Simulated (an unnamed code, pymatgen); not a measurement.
# Which functional gets the lattice constants of RuSe₂ right?

RuSe₂ (space group Pa3̄, No. 205), a = 5.934 Å, as measured (doi:10.1107/S0108270190001925). The cell and the atoms were relaxed at zero pressure with four functionals in the unnamed code.

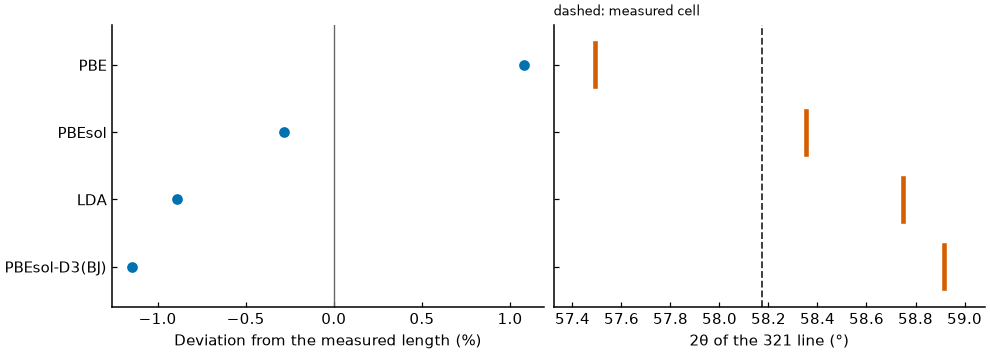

PBEsol comes closest to the measured volume (−0.8 %); PBEsol-D3(BJ) gives the smallest cell (−3.4 %) and PBE the largest (+3.3 %). LDA, PBEsol and PBE follow in their usual order: LDA binds most strongly, PBE least. The dispersion correction in PBEsol-D3(BJ) makes the cell's volume 2.6 % smaller than with PBEsol alone. In a powder pattern that matters: with Cu Kα radiation (1.5418 Å) the (321) line stands at 58.17° for the measured cell and between 57.49° and 58.91° for the computed ones, a smaller cell giving the larger angle. The computed cells leave out thermal expansion and zero-point motion, which usually make a real cell slightly larger; the temperature of the measurement isn't recorded.

| functional | a (Å) | volume (%) |
| --- | --- | --- |
| measured | 5.934 |  |
| PBEsol-D3(BJ) | 5.866 | −3.4 |
| LDA | 5.881 | −2.7 |
| PBEsol | 5.917 | −0.8 |
| PBE | 5.998 | +3.3 |

What the underlying runs cost (RuSe2), all on 4 threads of Arm Neoverse V2, shared host:

| program | run | level | atoms | k-mesh | cutoff | wall time |
| --- | --- | --- | --- | --- | --- | --- |
| pymatgen | X-ray powder pattern | – | – | – | – | 1.4 s |
| unnamed code | cell relaxation | PBEsol | 12 | 5×5×5 | 420 eV | 18 s |
| unnamed code | cell relaxation | PBEsol-D3(BJ) | 12 | 5×5×5 | 420 eV | 15 s |
| unnamed code | cell relaxation | LDA | 12 | 5×5×5 | 420 eV | 18 s |
| unnamed code | cell relaxation | PBE | 12 | 5×5×5 | 420 eV | 16 s |
